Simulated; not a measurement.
**A Fermi-surface study of CdCu3 (space group Pm-3m, No. 221)**

```xyz
4
Lattice="3.8257 0.0000 0.0000 0.0000 3.8257 0.0000 0.0000 0.0000 3.8257" Properties=species:S:1:pos:R:3 pbc="T T T"
Cd    0.0000    0.0000    0.0000
Cu    0.0000    1.9129    1.9129
Cu    1.9129    0.0000    1.9129
Cu    1.9129    1.9129    0.0000
```

Method: DFT r2SCAN, scalar-relativistic, plane waves, PAW; levels and slopes on a dense k mesh at the converged density. No spin polarisation. The levels come from a k mesh of 30×30×30 points. Cell and positions as given, without relaxation (residual pressure −4 GPa). The cell comes from a database of computed structures, not from a measurement.

Part 1: The sheets

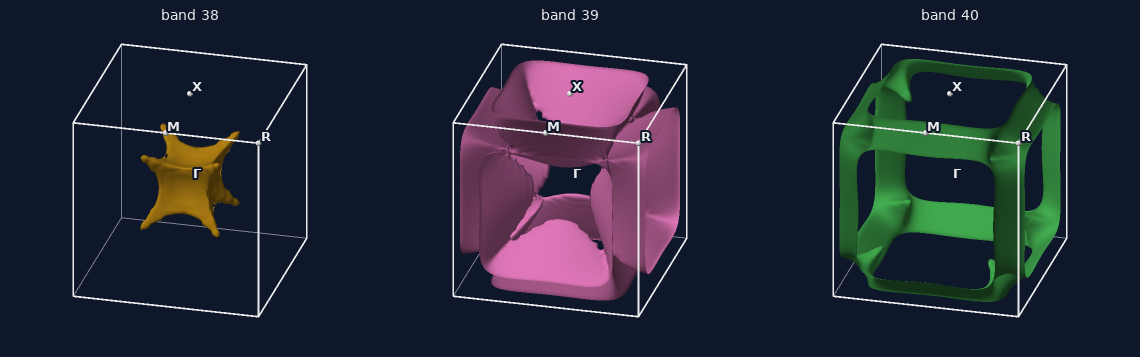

Fermi surface of this crystal. Each panel holds one band. The brighter face of a sheet looks towards empty states.

**Describe the Fermi surface sheet by sheet.**

Three bands cross the Fermi level; this is a three-dimensional metal.

Band 38: one hole pocket centred at Γ (1.8 % of the zone).
Band 39: an open network that joins neighbouring zones in all directions (the band is filled at R and M and empty at Γ and X).
Band 40: an open electron network that joins neighbouring zones in all directions (13 % of the zone).

Part 2: Weight on the atoms

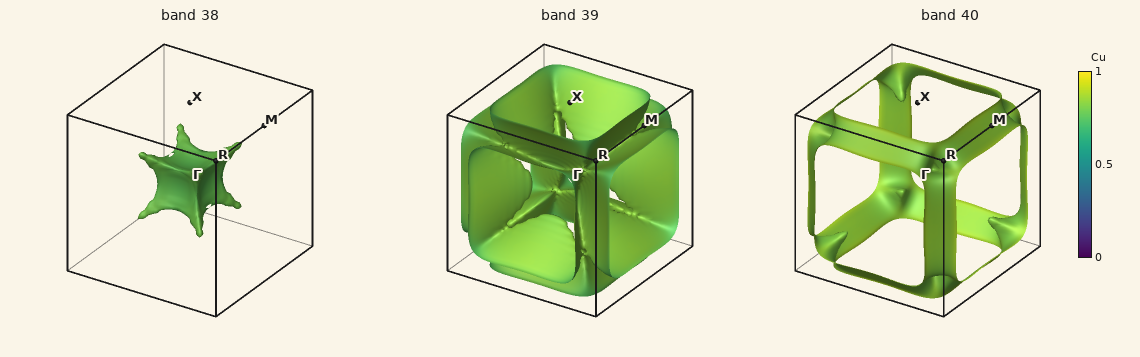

Fermi surface of this crystal, coloured by the weight of the states on Cu (Voronoi cells).

**How much Cu character do the sheets have, and what else?**

Band 38: Cu (79 %) and Cd (21 %). Band 39: Cu (82 %) and Cd (18 %). Band 40: Cu (84 %) and Cd (16 %).

Part 3: Cuts and bands

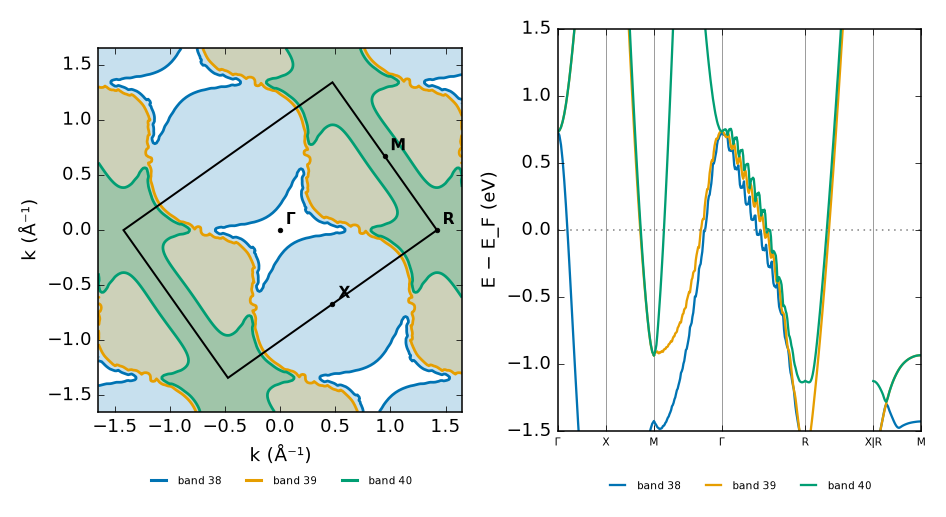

This crystal: cut through the Fermi surface in the plane through Γ, R and M, filled states shaded, and the bands that cross the Fermi level.

**For each band, read its level at the labelled points (eV from the Fermi level).**

```csv
band,Γ,R,M,X
band 38,+0.73,below,−1.43,below
band 39,+0.73,below,−0.93,above
band 40,+0.73,−1.13,−0.93,above
```

Negative values are filled states; "above" and "below" lie outside the plotted window.

Spin-orbit coupling is left out; with Cd it can split, shift or remove sheets. Necks and pockets thinner than about two mesh steps aren't resolved, so separate pockets may in truth be joined.

Cost: 2.7 min on 1 thread of Arm Neoverse V2 (shared host), peak memory 1.3 GiB.
